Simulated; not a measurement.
## Geometry relaxation of ThNF

System: ThNF (R-3m, 6 atoms in the cell).
Method: DFT PBEsol, scalar-relativistic, plane waves, PAW, no spin polarisation.

The structure derives from a Materials Project entry. It belongs to a series of runs on one base structure; here: volume 15.281 Å³/atom.

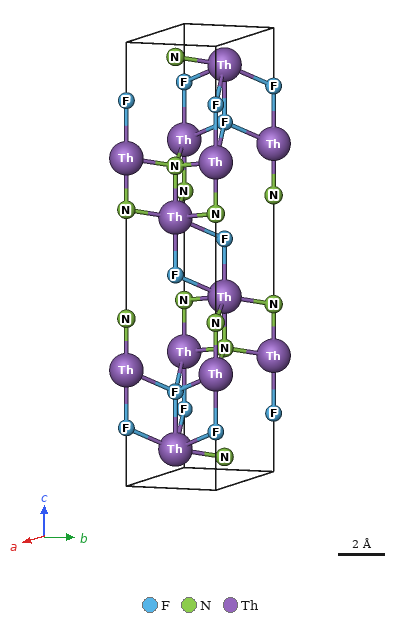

*The structure as given in the input (ball-and-stick view of the cell 3 times as large as that of the calculation, set on its symmetry axes, seen at an oblique angle).*

**The input**
```yaml
crystal:
  lattice:
    - [1.9843303261, 1.1456536481, 6.7219811248]
    - [-1.9843303261, 1.1456536481, 6.7219811248]
    - [0.0, -2.2913072957, 6.7219811249]
  atoms:
    - { symbol: F, position: [0.1313892566, 0.1313892566, 0.1313892566] }
    - { symbol: F, position: [0.8686107434, 0.8686107434, 0.8686107434] }
    - { symbol: "N", position: [0.6226509805, 0.6226509805, 0.6226509805] }
    - { symbol: "N", position: [0.3773490195, 0.3773490195, 0.3773490195] }
    - { symbol: Th, position: [0.7387452015, 0.7387452015, 0.7387452015] }
    - { symbol: Th, position: [0.2612547985, 0.2612547985, 0.2612547985] }
basis:
  ecutwfc: 420
  ecutrho_ratio: 4
kpoints:
  mp_grid: { grid: [6, 6, 6] }
hamiltonian:
  xc: pbesol
scf:
  occupations: { method: gaussian, width: 0.05 }
output:
  forces: true
  stress: true
  eigenvalues: true
relax:
  f_tol: 0.01
  max_steps: 40
  cell: { stress_tol: 0.1, fix: [volume] }
```

Launched with:
```bash
dft run input.yaml --threads 8 --pin off --max-ram 12288MiB --backend cpu --events-out ev --progress --plain --runs-dir out
```

**What the program printed**
```
basis.fft_grid_basis auto: the FFT boxes are laid along the combinations [[1, 0, -1], [0, 1, -1], [0, 0, 1]] of the cell's own vectors, 3.969, 3.969 and 7.102 Å long. The dense box has 27×27×48 points. Along the cell's own vectors, as sized, it would have 48×48×48, 3.16 times as many. Of the 12 symmetry operations that the crystal satisfies within crystal.symmetry.tolerance (time reversal apart; of a slab, those that keep its plane) the dense box along the cell's own vectors carries 12, and the one as laid loses 8 of those. basis.fft_grid_basis: typed keeps the cell's own vectors: state it where this run's energies or levels are differenced outside the engine with another run's, or held beside a run that keeps those vectors.
Engine: dft, aarch64-unknown-linux-gnu
Pseudopotentials: kind: paw
Pseudopotential: F, paw, valence charge 7, recommended cutoff 420 eV (normal), F.paw
Pseudopotential: N, paw, valence charge 5, recommended cutoff 420 eV (normal), N.paw
Pseudopotential: Th, paw, valence charge 12, recommended cutoff 420 eV (normal), Th.paw
Functional definition: PBEsol
  exchange = pbesol_x
  correlation = pbesol_c
Crystal: 6 atoms, lattice volume = 91.689 Å³
Basis set: ecut = 420 eV, 1799 PW (Γ), FFT grids on a1−a3, a2−a3, a3, exchange–correlation on 54×54×96 points (8 copies of the dense FFT grid, shifted against one another)
Bands: 30, of which v1, the nominal top of the filled ones, is band 24 counted from 1 (23 counted from 0)
Symmetry: 12 space group operations
Space group: R-3m (ITA 166), of the structure as read, at distance tolerance 4.5e-5 Å
k-points: 32 of 216
Non-local potential: F, projectors of the file, l = 0: 2, l = 1: 2, l = 2: 1
Non-local potential: N, projectors of the file, l = 0: 2, l = 1: 2, l = 2: 1
Non-local potential: Th, projectors of the file, l = 0: 3, l = 1: 2, l = 2: 2, l = 3: 3
PAW form: soft (Blöchl's): semilocal exchange-correlation on the pseudo side does not see the compensation charge
PAW frozen core: F, regenerated for the run's functional, and the local potential with it (the file was generated under x = pbe(κ = 0.804, μ = 0.2195149727645171), c = pbe(β = 0.06672455060314922))
PAW frozen core: N, regenerated for the run's functional, and the local potential with it (the file was generated under x = pbe(κ = 0.804, μ = 0.2195149727645171), c = pbe(β = 0.06672455060314922))
PAW frozen core: Th, regenerated for the run's functional, and the local potential with it (the file was generated under x = pbe(κ = 0.804, μ = 0.2195149727645171), c = pbe(β = 0.06672455060314922))
PAW one-centre angular grid: F, 110 points (default); XC on 64 Gauss nodes
PAW one-centre angular grid: N, 110 points (default); XC on 64 Gauss nodes
PAW one-centre angular grid: Th, 590 points (default); XC on 64 Gauss nodes
Initial density: superposition of atomic densities (neutral atoms: chi_scale 0, normalization atom), corrected by the library's trained network
Initial wavefunctions: pseudopotential atomic-orbital guess
Functional: x = pbesol(κ = 0.804, μ = 0.12345679012345678), c = pbesol(β = 0.046)
SCF iter   1: F=—  HF=-28481.852905 eV  |F-HF|=—  |Δ(HF+E_count)|=         —  Δρ=1.54e-2  dr2=1.98e-1  ethr=1.77e-3  ⟨swp⟩=5.6  Hψ=4336  notcnv=0
preconditioner: auto → Resta (q_TF=auto, 2.449 Å⁻¹)  ε∞=4.8  [insulator: Δε(μ)=2.090 eV  Ē_g=13.265 eV  σ=0.050 eV  W_gap=1.00  n_scr=28 (ndim 8)  ℏωp=25.7 eV  f_vac=0.031  D(μ)=0.00/eV (n_scr^D=0)  ε∞_Penn≈4.8]
SCF iter   2: F=—  HF=-28481.810938 eV  |F-HF|=—  |Δ(HF+E_count)|=   4.20e-2  Δρ=3.98e-3  dr2=1.15e-2  ethr=4.12e-4  ⟨swp⟩=3.0  Hψ=1923  notcnv=0  defer=50
SCF iter   3: F=—  HF=-28481.809498 eV  |F-HF|=—  |Δ(HF+E_count)|=   1.44e-3  Δρ=1.62e-3  dr2=2.29e-3  ethr=2.40e-5  ⟨swp⟩=2.0  Hψ=1500  notcnv=0  defer=50
SCF iter   4: F=—  HF=-28481.809778 eV  |F-HF|=—  |Δ(HF+E_count)|=   2.81e-4  Δρ=6.66e-4  dr2=3.00e-4  ethr=4.78e-6  ⟨swp⟩=2.0  Hψ=1529  notcnv=0  defer=50
SCF iter   5: F=—  HF=-28481.809748 eV  |F-HF|=—  |Δ(HF+E_count)|=   3.07e-5  Δρ=1.56e-4  dr2=2.37e-5  ethr=6.26e-7  ⟨swp⟩=2.0  Hψ=1614  notcnv=0  defer=50
SCF iter   6: F=—  HF=-28481.809689 eV  |F-HF|=—  |Δ(HF+E_count)|=   5.88e-5  Δρ=3.16e-5  dr2=1.63e-6  ethr=4.94e-8  ⟨swp⟩=2.1  Hψ=1376  notcnv=0  defer=50
SCF iter   7: F=-28481.809690 eV  HF=-28481.809690 eV  |F-HF|=9.42e-8  |Δ(HF+E_count)|=   5.72e-7  Δρ=7.38e-6  dr2=9.57e-8  ethr=2.08e-10  ⟨swp⟩=12.3  Hψ=5503  notcnv=0
SCF 1 converged in 7 iterations: F = -28481.809690 eV  dr2 = 9.57e-8
  greatest PAW one-centre occupation: 0.980 electrons in one spin orbital (limit 2), on the Th atom at site 5 (counted from 0), in its partial waves of l = 0
relax step   1: F+E_penalty+E_count = -28481.80968963 eV  Δ(F+E_penalty+E_count) = +0.000e0 eV  max|allowed force component| = 4.384e-2 eV/Å  Δτ_max = 0.0000 Å  P = +0.589 GPa  Ω = 91.689 Å³  fix = [volume]  reactions: volume +0.589 GPa  (7 SCF iters, dr2 threshold 1.00e-7 eV, accepted)
Initial density: handed on by an earlier stage of this run
Initial wavefunctions: those handed on with the density
iter 1 solved again at ethr=1.66e-6 eV; its pass at ethr=3.10e-3 eV (dr2=7.95e-4 eV) is discarded
SCF iter   1: F=—  HF=-28481.809277 eV  |F-HF|=—  |Δ(HF+E_count)|=         —  Δρ=8.14e-4  dr2=7.96e-4  ethr=1.66e-6  ⟨swp⟩=2.2  Hψ=5287  notcnv=0
preconditioner: auto → Resta (q_TF=auto, 2.449 Å⁻¹)  ε∞=4.7  [insulator: Δε(μ)=2.200 eV  Ē_g=13.381 eV  σ=0.050 eV  W_gap=1.00  n_scr=28 (ndim 8)  ℏωp=25.7 eV  f_vac=0.028  D(μ)=0.00/eV (n_scr^D=0)  ε∞_Penn≈4.7]
SCF iter   2: F=—  HF=-28481.809130 eV  |F-HF|=—  |Δ(HF+E_count)|=   1.47e-4  Δρ=3.27e-4  dr2=8.46e-5  ethr=1.66e-6  ⟨swp⟩=2.0  Hψ=1408  notcnv=0
SCF iter   3: F=—  HF=-28481.809049 eV  |F-HF|=—  |Δ(HF+E_count)|=   8.10e-5  Δρ=1.50e-4  dr2=1.79e-5  ethr=1.76e-7  ⟨swp⟩=2.0  Hψ=1410  notcnv=0
SCF iter   4: F=—  HF=-28481.809047 eV  |F-HF|=—  |Δ(HF+E_count)|=   1.99e-6  Δρ=2.82e-5  dr2=6.95e-7  ethr=3.72e-8  ⟨swp⟩=2.0  Hψ=1532  notcnv=0
SCF iter   5: F=-28481.809048 eV  HF=-28481.809048 eV  |F-HF|=1.88e-8  |Δ(HF+E_count)|=   2.82e-7  Δρ=5.05e-6  dr2=3.31e-8  ethr=2.50e-10  ⟨swp⟩=9.2  Hψ=5148  notcnv=0
SCF 2 converged in 5 iterations: F = -28481.809048 eV  dr2 = 3.31e-8
relax step   2: F+E_penalty+E_count = -28481.80904772 eV  Δ(F+E_penalty+E_count) = +6.419e-4 eV  max|allowed force component| = 1.437e-1 eV/Å  Δτ_max = 0.0057 Å  P = +0.375 GPa  Ω = 91.689 Å³  energy of the carried Pulay correction = +5.666e-16 eV  fix = [volume]  (5 SCF iters, dr2 threshold 1.20e-7 eV, rejected (line search))
iter 1 solved again at ethr=8.80e-7 eV; its pass at ethr=3.10e-3 eV (dr2=4.23e-4 eV) is discarded
SCF iter   1: F=—  HF=-28481.809917 eV  |F-HF|=—  |Δ(HF+E_count)|=         —  Δρ=6.02e-4  dr2=4.23e-4  ethr=8.80e-7  ⟨swp⟩=2.3  Hψ=5299  notcnv=0
preconditioner: auto → Resta (q_TF=auto, 2.449 Å⁻¹)  ε∞=4.7  [insulator: Δε(μ)=2.196 eV  Ē_g=13.378 eV  σ=0.050 eV  W_gap=1.00  n_scr=28 (ndim 8)  ℏωp=25.7 eV  f_vac=0.029  D(μ)=0.00/eV (n_scr^D=0)  ε∞_Penn≈4.7]
SCF iter   2: F=—  HF=-28481.809838 eV  |F-HF|=—  |Δ(HF+E_count)|=   7.91e-5  Δρ=2.44e-4  dr2=4.42e-5  ethr=8.80e-7  ⟨swp⟩=2.0  Hψ=1408  notcnv=0
SCF iter   3: F=—  HF=-28481.809764 eV  |F-HF|=—  |Δ(HF+E_count)|=   7.35e-5  Δρ=1.12e-4  dr2=9.41e-6  ethr=9.22e-8  ⟨swp⟩=2.0  Hψ=1409  notcnv=0
SCF iter   4: F=—  HF=-28481.809766 eV  |F-HF|=—  |Δ(HF+E_count)|=   2.22e-6  Δρ=2.00e-5  dr2=3.85e-7  ethr=1.96e-8  ⟨swp⟩=2.0  Hψ=1534  notcnv=0
SCF iter   5: F=—  HF=-28481.809766 eV  |F-HF|=—  |Δ(HF+E_count)|=   3.54e-7  Δρ=8.33e-6  dr2=5.02e-8  ethr=8.02e-10  ⟨swp⟩=2.1  Hψ=1470  notcnv=0
SCF iter   6: F=—  HF=-28481.809766 eV  |F-HF|=—  |Δ(HF+E_count)|=   7.69e-9  Δρ=4.32e-6  dr2=1.43e-8  ethr=1.05e-10  ⟨swp⟩=2.1  Hψ=1594  notcnv=0
SCF iter   7: F=—  HF=-28481.809766 eV  |F-HF|=—  |Δ(HF+E_count)|=   2.84e-9  Δρ=1.19e-6  dr2=1.80e-9  ethr=2.97e-11  ⟨swp⟩=2.0  Hψ=1270  notcnv=0
SCF iter   8: F=-28481.809766 eV  HF=-28481.809766 eV  |F-HF|=5.82e-11  |Δ(HF+E_count)|=  9.09e-10  Δρ=2.44e-7  dr2=7.69e-11  ethr=1.00e-12  ⟨swp⟩=6.8  Hψ=4434  notcnv=0
SCF 3 converged in 8 iterations: F = -28481.809766 eV  dr2 = 7.69e-11
relax step   3: F+E_penalty+E_count = -28481.80976612 eV  Δ(F+E_penalty+E_count) = -7.649e-5 eV  max|allowed force component| = 6.355e-3 eV/Å  Δτ_max = 0.0015 Å  P = +0.530 GPa  Ω = 91.689 Å³  energy of the carried Pulay correction = +4.722e-16 eV  fix = [volume]  reactions: volume +0.530 GPa  (8 SCF iters, accepted)
Initial wavefunctions: pseudopotential atomic-orbital guess (no wavefunctions were taken with the density)
iter 1 solved again at ethr=4.87e-9 eV; its pass at ethr=3.10e-3 eV (dr2=2.34e-6 eV) is discarded
SCF iter   1: F=—  HF=-28481.809847 eV  |F-HF|=—  |Δ(HF+E_count)|=         —  Δρ=3.51e-6  dr2=2.61e-9  ethr=4.87e-9  ⟨swp⟩=5.4  Hψ=8176  notcnv=0
preconditioner: auto → Resta (q_TF=auto, 2.449 Å⁻¹)  ε∞=4.7  [insulator: Δε(μ)=2.194 eV  Ē_g=13.376 eV  σ=0.050 eV  W_gap=1.00  n_scr=28 (ndim 8)  ℏωp=25.7 eV  f_vac=0.029  D(μ)=0.00/eV (n_scr^D=0)  ε∞_Penn≈4.7]
SCF iter   2: F=—  HF=-28481.809783 eV  |F-HF|=—  |Δ(HF+E_count)|=   6.38e-5  Δρ=1.71e-6  dr2=1.06e-9  ethr=5.44e-12  ⟨swp⟩=3.4  Hψ=2285  notcnv=0
SCF iter   3: F=-28481.809783 eV  HF=-28481.809783 eV  |F-HF|=4.95e-10  |Δ(HF+E_count)|=  3.20e-10  Δρ=9.95e-7  dr2=1.94e-10  ethr=1.00e-12  ⟨swp⟩=7.9  Hψ=4691  notcnv=0
SCF 4 converged in 3 iterations: F = -28481.809783 eV  dr2 = 1.94e-10
relax step   4: F+E_penalty+E_count = -28481.80978349 eV  Δ(F+E_penalty+E_count) = -1.737e-5 eV  max|allowed force component| = 6.366e-3 eV/Å  Δτ_max = 0.0000 Å  P = +0.529 GPa  Ω = 91.689 Å³  fix = [volume]  reactions: volume +0.529 GPa  stress off target by 1.49e-2 GPa on what of the cell is left free  SCF on the basis re-selected at this cell (its energy is not comparable with the rows above)  (3 SCF iters)
```

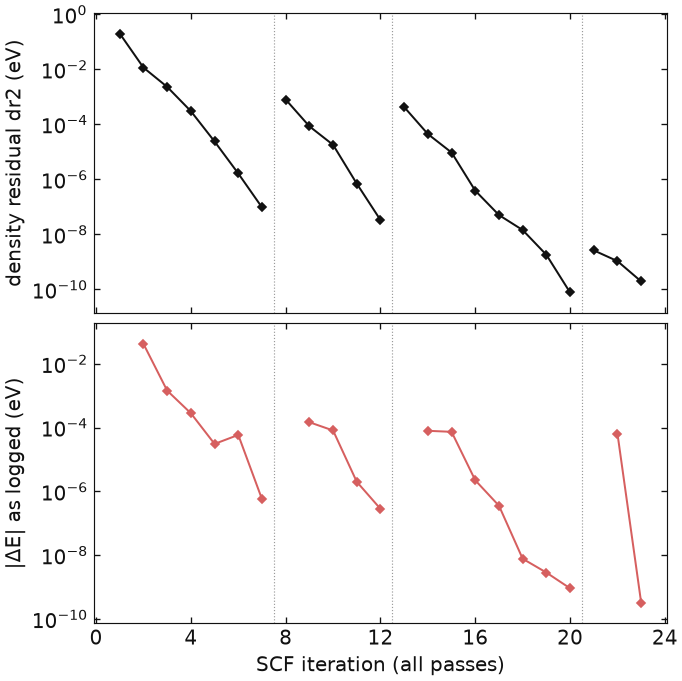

*Convergence of the self-consistent field: density residual dr2 and size of the energy change against the SCF iteration. The dotted lines part the SCF passes of the relaxation: geometry steps, rejected trials and re-solves on a re-selected basis.*

The passes take 7, 5, 8 and 3 iterations.

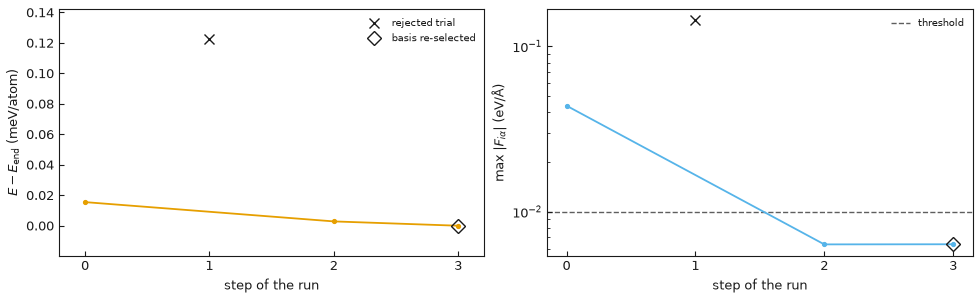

*Progress of the relaxation, step by step (the first geometry is step 0 here and step 1 in the log).*

After 2 geometry steps the energy has fallen by next to nothing (0.0 meV per atom). Largest force component: 0.044 eV/Å at the start, 0.0064 eV/Å at the end. Pressure: 0.59 GPa at the start and 0.53 GPa at the end. The line search rejected the trial step at point 1 (counted from 0) and went back. No atom moves by more than 0.005 Å relative to the cell. The space group stays R-3m (No. 166). A last SCF at the same geometry on a re-selected plane-wave basis shifts the energy by next to nothing (0.0 meV per atom).

```
basis re-selected at this cell: Δ(F+E_penalty+E_count) = -1.737e-5 eV, ΔP = -0.000 GPa vs the last step (what re-selecting the basis moved, of the pressure what is left beyond the Pulay correction that the steps carried, after the strain that the cell walked since its last selection, with what the two solves' SCF thresholds leave and, on support functions, any second-order correction that the steps lacked; it is no measure of the basis error at this ecutwfc). This SCF's stress stands 1.49e-2 GPa from its target on what of the cell is left free (relax.cell.stress_tol is 1.00e-1 GPa) and its largest allowed force component is 6.37e-3 eV/Å (relax.f_tol is 1.00e-2 eV/Å): within both
SCF converged after 3 iterations
Free energy (F): -28481.809783 eV
Harris-Foulkes:  -28481.809783 eV  (|F-HF|=4.95e-10)
Internal energy: -28481.809783 eV  (E = F + TS)
E sigma→0 (E₀):  -28481.809783 eV
Fermi energy:    13.543162 eV
--- Per-component energies (eV) ---
  E_band       = 14.800158
  E_kinetic    = 1132.112368
  E_local      = -2139.182886  (includes V_loc(G=0)·N_el)
  E_nonlocal   = 559.395883
  E_hartree    = 721.576703
  E_xc         = -1052.838890
  E_vxc        = -716.203638  (∫ρ·V_xc dr)
  E_paw        = -24379.493131  (= ΣΔE_a)
  E_vpaw       = -264.479468  (= ΣTr[D̂ρ^β])
  E_aug_tail   = 0.004215  (compensation charges beyond the density's cutoff)
  E_ewald      = -3323.799785
  E_core_change = 0.415740  (= ΣΔE_core)
  E_smearing   = -0.000000  (= −TS)
  E_closure    = 0.000000  (closes the sum)
  Σ components = -28481.809783   (vs F -28481.809783, Δ=0.00e0)
--- Forces (eV/Å), atoms counted from 1 ---
  atom   1  F      0.00000000     0.00000000     0.00378118
  atom   2  F     -0.00000000    -0.00000000    -0.00378118
  atom   3  N      0.00000000    -0.00000000    -0.00636576
  atom   4  N     -0.00000000     0.00000000     0.00636576
  atom   5  Th    -0.00000000     0.00000000     0.00142385
  atom   6  Th     0.00000000    -0.00000000    -0.00142385
  max |Σ_I F_I| component: 2.31e-18 eV/Å
--- Stress (GPa, compression-positive) ---
        0.536581       0.000000       0.000000
        0.000000       0.536581      -0.000000
        0.000000      -0.000000       0.514303
  P = ⅓ Tr σ = 0.5292 GPa (5.292 kbar)
--- Band table (eV; the first three rows and the last of 32) ---
  k-point 0: bands = ["-25.5252", "-25.4080", "-12.0941", "-11.5292", "-4.8127", "-3.4573", "-3.4573", "-3.2175", "-3.1723", "-3.1723", "-0.0234", "1.2068", "5.5891", "5.8433", "5.8433", "6.6131", "6.6131", "6.7876", "10.1052", "10.1052", "10.1057", "10.1057", "10.4740", "11.2827", "14.7101", "16.0364", "16.2149", "16.2149", "16.3238", "16.5281"]
  k-point 1: bands = ["-25.5017", "-25.3990", "-12.0764", "-11.5860", "-4.9890", "-3.9998", "-3.5398", "-3.2962", "-3.2567", "-3.1603", "0.5113", "1.4296", "5.6959", "5.9195", "6.0537", "6.6704", "6.7757", "6.8450", "9.7411", "10.1699", "10.1921", "10.4438", "10.4651", "11.2991", "15.0613", "15.9938", "16.0947", "16.2757", "16.3637", "16.4927"]
  k-point 2: bands = ["-25.4494", "-25.3857", "-12.0274", "-11.7172", "-5.2622", "-4.7871", "-3.6968", "-3.5102", "-3.4185", "-3.1368", "1.3021", "1.8113", "6.0300", "6.0532", "6.1283", "6.8158", "6.9591", "7.0391", "9.4735", "10.2616", "10.4589", "10.7815", "11.1667", "11.4189", "15.0755", "15.9646", "16.0543", "16.2767", "16.4634", "16.5700"]
  k-point 31: bands = ["-25.5079", "-25.4259", "-12.0817", "-11.5294", "-4.9859", "-3.4135", "-3.4135", "-3.2212", "-3.2212", "-2.9474", "-0.0820", "1.0174", "5.8952", "5.9613", "5.9613", "6.5341", "6.5341", "6.9253", "10.0470", "10.0470", "10.0667", "10.0667", "10.1550", "10.8884", "14.9949", "16.1846", "16.2192", "16.2192", "16.3893", "16.3893"]
--- Relaxed structure (3 steps of the walk, 2 accepted, 1 SCFs on fresh bases) ---
  F+E_penalty+E_count = -28481.80978349 eV   max|allowed force component| = 6.366e-3 eV/Å   (the final SCF, on the basis selected at the relaxed cell)
  cell:  # Å, volume = 91.6887 Å³
    - [1.984628567010893, 1.1458258375862294, 6.719960979388115]
    - [-1.984628567010893, 1.1458258375862294, 6.719960979388115]
    - [6.956831830087713e-35, -2.291651674629253, 6.719960979480738]
  atoms:
    - { symbol: F, position: [0.13141773251916072, 0.13141773251916072, 0.1314177325191607] }
    - { symbol: F, position: [0.8685822674808393, 0.8685822674808393, 0.8685822674808392] }
    - { symbol: N, position: [0.6226430015214331, 0.6226430015214331, 0.6226430015214331] }
    - { symbol: N, position: [0.377356998478567, 0.377356998478567, 0.37735699847856696] }
    - { symbol: Th, position: [0.7388189109541948, 0.7388189109541948, 0.7388189109541947] }
    - { symbol: Th, position: [0.2611810890458053, 0.2611810890458053, 0.2611810890458052] }
```

**Trajectory as extended XYZ (Å, eV, eV/Å), 4 frames, from step=1 to step=4**
```
6
Lattice="1.9843 1.1457 6.7220 -1.9843 1.1457 6.7220 0.0000 -2.2913 6.7220" Properties=species:S:1:pos:R:3:forces:R:3 step=1 energy=-28481.80969 pressure_GPa=0.59
F     0.0000    0.0000    2.6496    0.0000   0.0000   0.0023
F     0.0000    0.0000   17.5164    0.0000   0.0000  -0.0023
N     0.0000    0.0000   12.5563    0.0000   0.0000   0.0020
N     0.0000    0.0000    7.6096    0.0000   0.0000  -0.0020
Th    0.0000    0.0000   14.8975    0.0000   0.0000   0.0438
Th    0.0000    0.0000    5.2684    0.0000   0.0000  -0.0438
6
Lattice="1.9847 1.1459 6.7196 -1.9847 1.1459 6.7196 0.0000 -2.2917 6.7196" Properties=species:S:1:pos:R:3:forces:R:3 step=2 energy=-28481.80905 pressure_GPa=0.38 accepted=F
F     0.0000    0.0000    2.6490    0.0000   0.0000   0.0177
F     0.0000    0.0000   17.5097    0.0000   0.0000  -0.0177
N     0.0000    0.0000   12.5537    0.0000   0.0000  -0.0528
N     0.0000    0.0000    7.6050    0.0000   0.0000   0.0528
Th    0.0000    0.0000   14.8978    0.0000   0.0000  -0.1437
Th    0.0000    0.0000    5.2609    0.0000   0.0000   0.1437
6
Lattice="1.9846 1.1458 6.7200 -1.9846 1.1458 6.7200 0.0000 -2.2917 6.7200" Properties=species:S:1:pos:R:3:forces:R:3 step=3 energy=-28481.80977 pressure_GPa=0.53
F     0.0000    0.0000    2.6494    0.0000   0.0000   0.0038
F     0.0000    0.0000   17.5105    0.0000   0.0000  -0.0038
N     0.0000    0.0000   12.5524    0.0000   0.0000  -0.0064
N     0.0000    0.0000    7.6075    0.0000   0.0000   0.0064
Th    0.0000    0.0000   14.8945    0.0000   0.0000   0.0014
Th    0.0000    0.0000    5.2654    0.0000   0.0000  -0.0014
6
Lattice="1.9846 1.1458 6.7200 -1.9846 1.1458 6.7200 0.0000 -2.2917 6.7200" Properties=species:S:1:pos:R:3:forces:R:3 step=4 energy=-28481.80978 pressure_GPa=0.53
F     0.0000    0.0000    2.6494    0.0000   0.0000   0.0038
F     0.0000    0.0000   17.5105    0.0000   0.0000  -0.0038
N     0.0000    0.0000   12.5524    0.0000   0.0000  -0.0064
N     0.0000    0.0000    7.6075    0.0000   0.0000   0.0064
Th    0.0000    0.0000   14.8945    0.0000   0.0000   0.0014
Th    0.0000    0.0000    5.2654    0.0000   0.0000  -0.0014
```

**Key numbers**

```json
{"quantity": "outcome", "value": "converged"}
{"quantity": "space group (tolerance 0.01 Å)", "value": "R-3m (166)"}
{"quantity": "electrons treated", "value": "48"}
{"quantity": "free energy", "value": "−28481.8098 eV"}
{"quantity": "Fermi energy", "value": "13.543 eV"}
{"quantity": "gap on the k-point mesh", "value": "2.19 eV"}
{"quantity": "pressure", "value": "0.53 GPa"}
{"quantity": "final volume", "value": "91.69 Å³"}
{"quantity": "largest force (length of the vector) at the end", "value": "0.006 eV/Å"}
{"quantity": "final cell", "value": "a = 7.100 Å, b = 7.100 Å, c = 7.100 Å, α = 32.46°, β = 32.46°, γ = 32.46°"}
{"quantity": "hardware", "value": "8 threads of Arm Neoverse V2, 24 GiB of memory available, shared host"}
{"quantity": "wall time", "value": "3.8 s (CPU time 25 s)"}
{"quantity": "peak memory", "value": "0.54 GiB"}
```

Spin–orbit coupling is left out, which matters for Th.
